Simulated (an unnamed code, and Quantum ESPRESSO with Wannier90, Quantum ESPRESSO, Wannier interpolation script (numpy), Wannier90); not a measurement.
# Do two codes agree on the Hall response of FeNi3?

Aim: run one cell of FeNi3 through two programs and see how far the Hall conductivities agree.

Main program and level: unnamed code, and Quantum ESPRESSO with Wannier90; PBE, plane waves, spinors with spin–orbit coupling; Wannier interpolation.

### 1. The starting structure

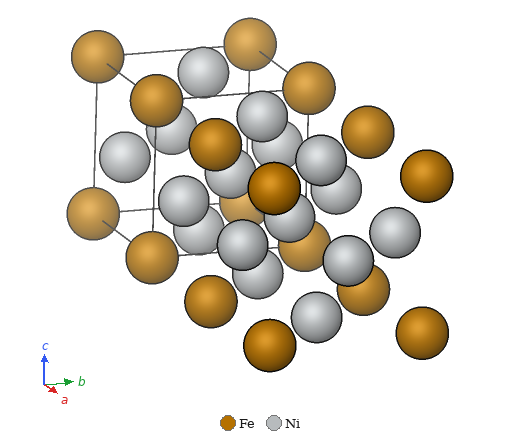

The cell as given, slightly off an axis (iron orange, nickel light grey). 3×1×1 cells are drawn. Some periodic images of atoms are drawn too.

As a file:

```cif
data_structure
_symmetry_space_group_name_H-M 'Pm-3m'
_symmetry_Int_Tables_number 221
_cell_length_a 3.5450
_cell_length_b 3.5450
_cell_length_c 3.5450
_cell_angle_alpha 90.000
_cell_angle_beta 90.000
_cell_angle_gamma 90.000
_cell_volume 44.55
loop_
_atom_site_label
_atom_site_type_symbol
_atom_site_symmetry_multiplicity
_atom_site_Wyckoff_symbol
_atom_site_fract_x
_atom_site_fract_y
_atom_site_fract_z
_atom_site_occupancy
Fe1 Fe 1 a 0.00000 0.00000 0.00000 1
Ni1 Ni 3 c 0.00000 0.50000 0.50000 1
```

The cell is taken from the Crystallography Open Database. 

### 2. Self-consistent run, the unnamed code

Anomalous and spin Hall currents need spin–orbit coupling here, so the states are spinors from the start. The run fixes the density and the energy scale for the windows of the Wannier step. With the coupling on, the direction of the moments lowers the symmetry and decides which components may be finite. A path through the zone is solved too, as a test for the model.

Starting order: parallel moments, majority spin along (0.00, 0.00, 1.00).

Contents of input.yaml:

```yaml
crystal:
  lattice:
    - [3.545, 0.0, 0.0]
    - [0.0, 3.545, 0.0]
    - [0.0, 0.0, 3.545]
  atoms:
    - { symbol: Fe, position: [0.0, 0.0, 0.0], spin: 2.8, spin_axis: [0.0, 0.0, 1.0] }
    - { symbol: Ni, position: [0.0, 0.5, 0.5], spin: 0.8, spin_axis: [0.0, 0.0, 1.0] }
    - { symbol: Ni, position: [0.5, 0.0, 0.5], spin: 0.8, spin_axis: [0.0, 0.0, 1.0] }
    - { symbol: Ni, position: [0.5, 0.5, 0.0], spin: 0.8, spin_axis: [0.0, 0.0, 1.0] }
kpoints:
  mp_grid: { grid: [6, 6, 6] }
  band_path:
    path:
      - [0.0, 0.0, 0.0]
      - [0.0, 0.5, 0.0]
      - [0.5, 0.5, 0.0]
      - [0.0, 0.0, 0.0]
      - [0.5, 0.5, 0.5]
      - [0.0, 0.5, 0.0]
    npoints: 15
scf:
  occupations: { method: fermi_dirac, width: 0.05 }
  n_extra_bands: 36
  max_iter: 120
  lower_state_search: "off"
hamiltonian:
  xc: pbe
  pseudopotentials: { kind: nc_fr }
magnetization:
  noncollinear: true
  spin_orbit: true
basis:
  ecutwfc: 1070.0
output:
  write_bands: true
  eigenvalues: true
checkpoint:
  write: ck
```

Run with:

```console
> dft run input.yaml --threads 4 --pin off --max-ram 16384MiB --backend cpu --events-out ev --progress --plain --runs-dir out
```

Numbers of over 12 decimals in the logs are rounded to 6 here.

The log of the run:

```text
Warning: basis.ecutwfc = 1070 eV is below the records' recommended 1333.357926 eV, and the density's cutoff is lower with it unless basis.ecutrho_ratio is high enough to keep the records' density cutoff: compare with a run at a higher cutoff
scf.n_extra_bands = 36 over 70 filled bands (N_el = 70.0): the run solves 106 bands
Engine: dft, aarch64-unknown-linux-gnu
Pseudopotentials: kind: nc_fr
[...]
k-point 0: bands = [... 66 lower, 18.8888, 18.9137, 18.9442, 19.6914, 19.6941, 19.9322, 19.9534, 19.9720, ... 32 higher]
  k-point 1: bands = [... 66 lower, 18.2642, 18.5029, 18.9124, 19.1525, 19.2142, 19.3690, 19.4258, 19.5910, ... 32 higher]
  k-point 2: bands = [... 66 lower, 17.7872, 17.8945, 18.0265, 18.2294, 18.8281, 18.9019, 18.9169, 19.3986, ... 32 higher]
  k-point 39: bands = [... 66 lower, 17.9998, 18.0015, 18.0131, 18.0134, 18.0134, 18.1506, 18.6789, 18.6993, ... 32 higher]
[key lines of the parts left out:]
SCF converged after 17 iterations
Magnetization: |M| = 4.9353 μB,  M = (-0.0000, +0.0000, +4.9353) μB
Free energy (F): -17105.871969 eV
Fermi energy:    18.602226 eV
```

The job ended after 2.2 min (4 threads of Arm Neoverse V1, shared host; peak memory 1.8 GiB).

This step gave:

```
Fermi energy  : 18.60 eV
magnetization : 4.935 μB
```

The run ends ferromagnetic, in the typed pattern.

The cutoff lies under the one recommended for these potentials, to save time; total energies need not be converged at it.

### 3. Overlaps and projections

Hall sums need up to millions of k-points, far too many to solve directly. Wannier functions carry the Hamiltonian from a coarse mesh to any point. States in the frozen window are kept exactly on the mesh, and the wide outer window gives the s and p orbitals states to project on.

Trial orbitals: Fe 4s, Fe 4p, Fe 3d, Ni 4s, Ni 4p and Ni 3d (72 spinor functions). The windows are counted from the Fermi energy of the run before: outer to 48.0 eV above it, frozen to 3.0 eV.

input.yaml, the sections that differ from step 2:

```yaml
kpoints:
  mp_grid: { grid: [6, 6, 6] }
checkpoint:
  read: ck
  post_process_only: true
output:
  wannier:
    kmesh: [4, 4, 4]
    projections:
      - { species: Fe, l: s, shell: 4 }
      - { species: Fe, l: p, shell: 4 }
      - { species: Fe, l: d, shell: 3 }
      - { species: Ni, l: s, shell: 4 }
      - { species: Ni, l: p, shell: 4 }
      - { species: Ni, l: d, shell: 3 }
    seedname: w
    disentanglement:
      window: [9.29, 66.6]
      frozen_window: [9.29, 21.6]
      conv_tol: 1.0e-07
      mix: 1.0
    minimise: true
    stability_check: false
    conv_tol: 1.0e-05
    max_iter: 1500
    write_tb: true
    ahc: { kmesh: [12, 12, 12], sigma_tolerance_s_per_cm: 25.0 }
# crystal, scf, hamiltonian, magnetization, basis: as in step 2
```

The log of the run:

```text
[...]
Fe: the file doesn't list 4p, so it is added from the neutral free atom
Ni: the file doesn't list 4p, so it is added from the neutral free atom
[...]
Crystal: 4 atoms, lattice volume = 44.550 Å³
Basis set: ecut = 1070 eV, 3575 PW (Γ)
Bands: 106, of which v1, the nominal top of the filled ones, is band 70 counted from 1 (69 counted from 0)
Symmetry: 8 space group operations + 8 with time reversal
[...]
k-point 1: bands = [... 66 lower, 18.2642, 18.5029, 18.9124, 19.1525, 19.2142, 19.3690, 19.4258, 19.5910, ... 32 higher]
  k-point 2: bands = [... 66 lower, 17.7872, 17.8945, 18.0265, 18.2294, 18.8281, 18.9019, 18.9169, 19.3986, ... 32 higher]
  k-point 39: bands = [... 66 lower, 17.9998, 18.0015, 18.0131, 18.0134, 18.0134, 18.1506, 18.6789, 18.6993, ... 32 higher]
Wannier search: line search 1 of at most 1500: gauge-dependent spread (as the search counts it) 27.8438164 Å², largest recent change 7.3e0 Å² against conv_tol 1.0e-5 Å², 0 stops escaped
[key lines of the parts left out:]
Magnetization: |M| = 4.9353 μB,  M = (+0.0000, +0.0000, +4.9353) μB
Free energy (F): -17105.871969 eV
Fermi energy:    18.602226 eV
```

It took 10 min on 4 threads; peak memory 2.7 GiB.

Numbers from this step:

| Item | Value |
| --- | --- |
| gauge-invariant spread | 38.74 Å² |
| total spread | 63.05 Å² |
| line searches of the spread | 23 |
| subspace iterations | 46 |

The run warns that some states missed the solver's threshold; the test on the path below shows whether that reached the model.

### 4. Sums over the zone

The Berry curvature peaks sharply where spin–orbit coupling splits states near the Fermi energy, so the sum is repeated on finer meshes, and a temperature smooths the occupation step.

A script picks the subspace from the projections, lowers the spread by a short descent, and takes spin and orbital operators from the orthonormalised projections. Pairs of states closer than 0.02 eV are damped in the spin and orbital sums (the key broadening serves the optics alone). Meshes are rounded to multiples of the Wannier mesh, and the results are averaged over the point group, which imposes its zeros and equalities. The tops of the windows are set anew from the energies on the Wannier mesh. Vectors are given as (σ_yz, σ_zx, σ_xy). The axis is that of the majority spin, which the programs print as a positive magnetization (up less down electrons); the magnetic moment of electrons points against their spin, so papers that count along it give the other sign.

Contents of berry.in:

```
seed = w
model = projections
fermi_energy = 18.60223
temperature = 300
threads = 4
electrons = 38
moments = 0.000 0.000 2.839  0.000 0.000 0.706  -0.000 0.000 0.706  0.000 -0.000 0.706
meshes = 20 20 20  40 40 40  60 60 60
reduce_mesh = true
outer_window = 9.29 66.21
frozen_window = 9.29 21.60
subspace_iterations = 15
spread_steps = 150
start = atomic
broadening = 0.1
plane = -0.5 -0.5 -0.0  1 0 0  0 1 0
plane_points = 61
node_window = 0.2
node_mesh = 10
tight_binding_limit = true
bands_file = bands.tsv
path = 0 0 0  0 0.5 0  0.5 0.5 0  0 0 0  0.5 0.5 0.5  0 0.5 0
check_window = 1.5
```

Run with:

```console
> python berry.py berry.in
```

The log of the run:

```text
Wannier interpolation of Berry-phase quantities

 bands 168, functions 72, k-points 64 (4 4 4), neighbours 6
 states in the outer window: 113 to 135; frozen: 44 to 48
 subspace: Omega_I = 39.0153 A^2 after 15 iterations; least singular value of the projections 7.59e-02; spread descent 29 steps; share on the trial orbitals 0.9904
 total spread 63.7619 A^2
   n      centre (A)                     spread (A^2)
   1    0.0000    0.0000    0.0000     1.3688
   2    0.0000    0.0000    0.0000     1.3990
   3    0.0000    0.0000    0.0000     1.5333
   4    0.0000    0.0000    0.0000     1.5926
   5    0.0000    0.0000    0.0000     1.5333
   6    0.0000    0.0000    0.0000     1.5927
[...]
sums are averaged over 16 operations of the point group (8 with time reversal)
 Fermi level of the model for 38 electrons at 300 K: 18.6121 eV (+10 meV from the typed one)

 bands on the path within 1.5 eV of the Fermi level: miss against the run's own, r.m.s. 6.3 meV, largest 50 meV (2685 levels)
 model ready after 49 s

 anomalous Hall conductivity at the Fermi level (S/cm)
   mesh            T = 0: yz          zx          xy    |  T: yz          zx          xy       seconds   points summed
   20   20   20          0.0         0.0      -142.1  |         0.0         0.0      -204.7      31.8      8000
   40   40   40          0.0         0.0        52.6  |         0.0         0.0      -166.2      31.8      8064
   60   60   60          0.0         0.0       401.1  |         0.0         0.0      -112.7      71.1     18432
 mesh 20 20 20: spin Hall z:xy x:yz y:zx     222.5    1690.0    2087.6; orbital    1292.2    1375.8    1439.0; Nernst   0.000   0.000  -1.073
 mesh 40 40 40: spin Hall z:xy x:yz y:zx     241.3    1912.0    1866.8; orbital    1256.9    1370.8    1391.5; Nernst   0.000   0.000  -8.846
 mesh 60 60 60: spin Hall z:xy x:yz y:zx     230.8    1683.3    1724.7; orbital    1258.5    1361.8    1371.5; Nernst   0.000   0.000  -1.746
 without the off-diagonal position elements, mesh 40 40 40, at T:         0.0         0.0      -162.3
 largest part removed by the averaging on the shifted mesh 20 20 20 (noise of model and mesh): ahc 14, shc 87, ohc 19

 at the Fermi level, T = 300 K: states below 38.000, density of states 3.405 /eV a cell
 anomalous Nernst conductivity yz zx xy (A/(m K)):     0.000     0.000    -1.746
 plasma energies xx yy zz (eV):    5.603    5.603    5.592
 spin moment of the model (muB):    0.000    0.000    4.957
 orbital moment about the atoms (muB):   0.0000   0.0000   0.1958
 spin Hall conductivity ((hbar/e) S/cm); rows current, columns field
   x         0.0        0.0        0.0
             0.0        0.0     1683.3
             0.0    -1724.7        0.0
   y         0.0        0.0    -1683.3
             0.0        0.0        0.0
          1724.7        0.0        0.0
   z         0.0      230.8        0.0
          -230.8        0.0        0.0
             0.0        0.0        0.0
 orbital (atom-centred) Hall conductivity ((hbar/e) S/cm); rows current, columns field
   x         0.0        0.0        0.0
             0.0        0.0     1361.8
             0.0    -1371.5        0.0
   y         0.0        0.0    -1361.8
             0.0        0.0        0.0
          1371.5        0.0        0.0
   z         0.0     1258.5        0.0
         -1258.5        0.0        0.0
             0.0        0.0        0.0
[...]
curvature map on 61 x 61 points: largest |Omega| x y z (A^2)        0.0        0.0      127.8

 touching points of neighbouring bands within 0.2 eV: 40 found (37 s; the search isn't exhaustive)
    k (fractional)              lower band  E-EF (eV)  Chern number
  -0.0674   0.0244   0.0000       35       0.157 line or unresolved
   0.0244  -0.0674   0.0000       35       0.157 line or unresolved
   0.0102  -0.4489   0.0000       39      -0.029 line or unresolved
  -0.4489   0.0102   0.0000       39      -0.029 line or unresolved
   0.0000   0.0000   0.1161       35      -0.041       -1
   0.0000   0.0864   0.0643       35       0.010 line or unresolved
   0.0864   0.0000   0.0643       35       0.010 line or unresolved
  -0.5000  -0.5000   0.4808       41       0.086       -1
  -0.5000  -0.0699  -0.0691       39       0.003 line or unresolved
  -0.0699  -0.5000  -0.0691       39       0.003 line or unresolved
   0.5000   0.2361  -0.4268       38      -0.083 line or unresolved
   0.2361   0.5000  -0.4268       38      -0.083 line or unresolved
  -0.3945  -0.4989   0.5000       38      -0.089 line or unresolved
  -0.4989  -0.3945   0.5000       38      -0.089 line or unresolved
  -0.3613  -0.4903  -0.5000       38       0.011 line or unresolved
  -0.4226   0.1857   0.5000       38      -0.034 line or unresolved
   0.1857  -0.4226  -0.5000       38      -0.034 line or unresolved
  -0.5000  -0.2361  -0.4268       38      -0.083 line or unresolved
  -0.2361  -0.5000  -0.4268       38      -0.083 line or unresolved
   0.4798   0.4047   0.4798       38      -0.101 line or unresolved
   0.4047   0.4798   0.4798       38      -0.101 line or unresolved
   0.2420   0.4323   0.5000       38      -0.059 line or unresolved
   0.4323   0.2420   0.5000       38      -0.059 line or unresolved
  -0.4232   0.1972  -0.5000       38      -0.046 line or unresolved
   0.1972  -0.4232  -0.5000       38      -0.046 line or unresolved
  -0.5000   0.0000  -0.3944       38      -0.078 line or unresolved
   0.0000  -0.5000  -0.3944       38      -0.078 line or unresolved
  -0.4228  -0.1771  -0.5000       38      -0.021 line or unresolved
  -0.1771  -0.4228  -0.5000       38      -0.021 line or unresolved
  -0.2361  -0.5000   0.4268       38      -0.083 line or unresolved
  -0.5000  -0.2361   0.4268       38      -0.083 line or unresolved
   0.4313  -0.2384  -0.5000       38      -0.059 line or unresolved
  -0.2384   0.4313  -0.5000       38      -0.059 line or unresolved
  -0.5000  -0.5000   0.3652       37      -0.004       -1
   0.0107  -0.3814   0.0000       39       0.114 line or unresolved
  -0.3814   0.0107   0.0000       39       0.114 line or unresolved
   0.0098  -0.4853   0.0000       39      -0.065 line or unresolved
  -0.4853   0.0098   0.0000       39      -0.065 line or unresolved
  -0.4178  -0.0106   0.0000       39       0.027 line or unresolved
  -0.0106  -0.4178   0.0000       39       0.027 line or unresolved

 done after 264 s
```

Elapsed: 4.4 min, on 4 threads; peak memory 0.95 GiB; 13 min of CPU time.

The model follows the run's bands within 1.5 eV of the Fermi energy to 6.3 meV r.m.s. and 50 meV at worst, inside the 50 and 400 meV that were set as limits.

On the meshes from coarse to fine the Hall conductivity along the spin axis at 300 K reads -205, -166 and -113 S/cm. The last step changes it by about 48 %, so the sum is not converged.

On the meshes from coarse to fine the spin Hall component z:xy at 300 K reads 222, 241 and 231 (hbar/e) S/cm. The last step changes it by about 5 %.

T = 300 K, mesh [60, 60, 60]. Table of anomalous Hall conductivity, xy by shift of the Fermi energy, zero at the neutral filling:

```csv
shift of the Fermi energy (eV),"anomalous Hall conductivity, xy (S/cm)"
-1.4,-935
-1.2,-502
-1.0,-2927
-0.8,-522
-0.6,-870
-0.4,-904
-0.2,-454
0.0,-113
0.2,449
0.4,-623
0.6,-1017
0.8,-48.1
1.0,-130
1.2,345
1.4,123
```

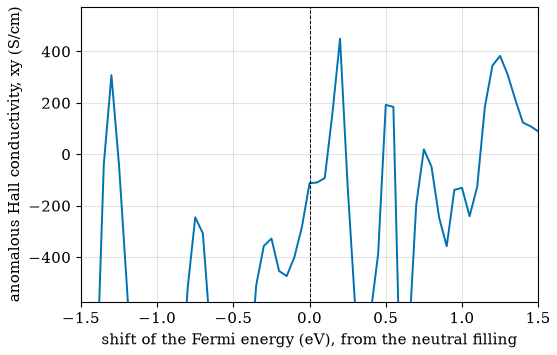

Anomalous Hall conductivity, xy, plotted against shift of the Fermi energy.

T = 300 K, mesh [60, 60, 60]. Spin Hall conductivity, z:xy against shift of the Fermi energy, zero at the neutral filling:

```csv
shift of the Fermi energy (eV),"spin Hall conductivity, z:xy ((hbar/e) S/cm)"
-1.50,-624
-1.25,326
-1.00,1528
-0.75,579
-0.50,113
-0.25,171
0.00,231
0.25,70.7
0.50,-17.8
0.75,281
1.00,85.2
1.25,173
1.50,84.8
```

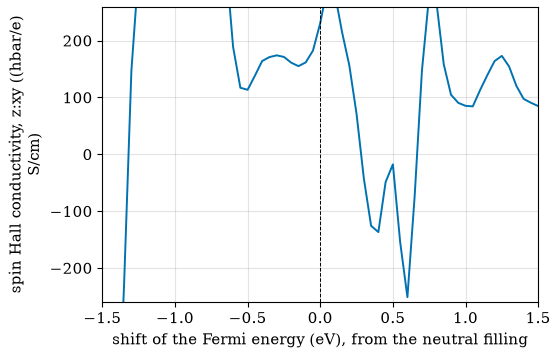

Spin Hall conductivity, z:xy against shift of the Fermi energy.

### 5. Self-consistent run, Quantum ESPRESSO

The second program starts from the same cell and the same pattern of moments (typed as fractions of the valence charge, somewhat larger).

Starting order: parallel moments, majority spin along (0.00, 0.00, 1.00).

Contents of scf.in:

```
&control
  calculation = 'scf', prefix = 'w', outdir = './tmp', pseudo_dir = './pseudo'
/
&system
  ibrav = 0, nat = 4, ntyp = 2
  ecutwfc = 83
  occupations = 'smearing', smearing = 'fd', degauss = 0.003675
  nbnd = 107
  noncolin = .true., lspinorb = .true.
  starting_magnetization(1) = 0.262, angle1(1) = 0.0000, angle2(1) = 0.0000
  starting_magnetization(2) = 0.067, angle1(2) = 0.0000, angle2(2) = 0.0000
/
&electrons
  conv_thr = 1e-09, mixing_beta = 0.4, mixing_mode = 'plain', electron_maxstep = 100
/
CELL_PARAMETERS angstrom
 3.54500000 0.00000000 0.00000000
 0.00000000 3.54500000 0.00000000
 0.00000000 0.00000000 3.54500000
ATOMIC_SPECIES
 Fe 1.0 Fe.upf
 Ni 1.0 Ni.upf
ATOMIC_POSITIONS crystal
 Fe 0.00000000 0.00000000 0.00000000
 Ni 0.00000000 0.50000000 0.50000000
 Ni 0.50000000 0.00000000 0.50000000
 Ni 0.50000000 0.50000000 0.00000000
K_POINTS automatic
 6 6 6 0 0 0
```

Run with:

```console
> OMP_NUM_THREADS=1 mpirun -n 4 pw.x -nk 4 -in scf.in > scf.out
```

The log of the run:

```text
[excerpt: banner, timings and solver notes left out]
Program PWSCF v.7.5 starts
     bravais-lattice index     =            0
     lattice parameter (alat)  =       6.6991  a.u.
     unit-cell volume          =     300.6390 (a.u.)^3
     number of atoms/cell      =            4
     number of atomic types    =            2
     number of electrons       =        70.00
     number of Kohn-Sham states=          107
[...]
Called by *egterg:
     Called by h_psi:
     General routines
     Parallel routines
=------------------------------------------------------------------------------=
   JOB DONE.
=------------------------------------------------------------------------------=
=------------------------------------------------------------------------------=
   JOB DONE.
=------------------------------------------------------------------------------=
[key lines of the parts left out:]
total magnetization       =    -0.00     0.00     4.93 Bohr mag/cell
!    total energy              =   -1257.27693101 Ry
the Fermi energy is    18.6023 ev
convergence has been achieved in  14 iterations
```

Read from the output:

- Fermi energy: 18.60 eV
- magnetization: 0, 0, 4.93 μB
- absolute magnetization: 5.49 μB

The run ends ferromagnetic, in the typed pattern.

### 6. Non-self-consistent run

This interface needs every point of a uniform mesh, without symmetry, and many empty states for the outer window.

Contents of nscf.in:

```
&control
  calculation = 'nscf', prefix = 'w', outdir = './tmp', pseudo_dir = './pseudo', verbosity = 'low'
/
&system
  ibrav = 0, nat = 4, ntyp = 2
  ecutwfc = 83
  occupations = 'smearing', smearing = 'fd', degauss = 0.003675
  nbnd = 178
  noncolin = .true., lspinorb = .true.
  starting_magnetization(1) = 0.262, angle1(1) = 0.0000, angle2(1) = 0.0000
  starting_magnetization(2) = 0.067, angle1(2) = 0.0000, angle2(2) = 0.0000
  nosym = .true., noinv = .true.
/
&electrons
  conv_thr = 1e-09, mixing_beta = 0.4, mixing_mode = 'plain', electron_maxstep = 100, diago_full_acc = .true.
/
CELL_PARAMETERS angstrom
 3.54500000 0.00000000 0.00000000
 0.00000000 3.54500000 0.00000000
 0.00000000 0.00000000 3.54500000
ATOMIC_SPECIES
 Fe 1.0 Fe.upf
 Ni 1.0 Ni.upf
ATOMIC_POSITIONS crystal
 Fe 0.00000000 0.00000000 0.00000000
 Ni 0.00000000 0.50000000 0.50000000
 Ni 0.50000000 0.00000000 0.50000000
 Ni 0.50000000 0.50000000 0.00000000
K_POINTS crystal
64
 0.0000000000 0.0000000000 0.0000000000 0.01562500
 0.0000000000 0.0000000000 0.2500000000 0.01562500
 0.0000000000 0.0000000000 0.5000000000 0.01562500
 ... (the rest of the uniform mesh)
```

Run with:

```console
> OMP_NUM_THREADS=1 mpirun -n 4 pw.x -nk 4 -in nscf.in > nscf.out
```

The log of the run:

```text
[excerpt: banner, timings and solver notes left out]
[banner, memory and clock lines left out]
     bravais-lattice index     =            0
     lattice parameter (alat)  =       6.6991  a.u.
     unit-cell volume          =     300.6390 (a.u.)^3
     number of atoms/cell      =            4
     number of atomic types    =            2
     number of electrons       =        70.00
     number of Kohn-Sham states=          178
     kinetic-energy cutoff     =      83.0000  Ry
     charge density cutoff     =     332.0000  Ry
[...]
61.0121  61.0124  61.6058  62.0595  64.7659  64.7724  64.8414  65.0190
    65.3996  65.4177  65.6638  65.7030  66.3147  66.6547  66.7323  66.7430
    66.8958  66.9237  68.8542  68.8568  69.1101  69.1165  69.2231  69.2242
    70.1416  70.1889  70.4209  70.4719  73.0043  73.0398  73.0399  73.2146
    73.2153  73.3659
     the Fermi energy is    18.6046 ev
     (compare with:    18.6023 eV, computed in scf)
     XML data file, pseudopotentials, collected wavefunctions
```

(Continued in part 2 of 2.)

[Logs and program files are shortened in this print: banners, set-up blocks, solver, clock and traceback lines can be left out without a mark of their own.]

[Logs are printed without paths, hosts, clocks, repeated set-up lines and the standing remarks that a program may print on its own settings, such as how far it seeks lower states.]

[Hosts, paths, dates, database ids (printed as entryN), source tags and the programs' standing remarks are cut or masked in the printed files.]

[Where a cell is said to come from a database of computed structures, the database is the Materials Project.]

[Lattice constants of own cells that a recipe calls measured were typed without a cited source.]
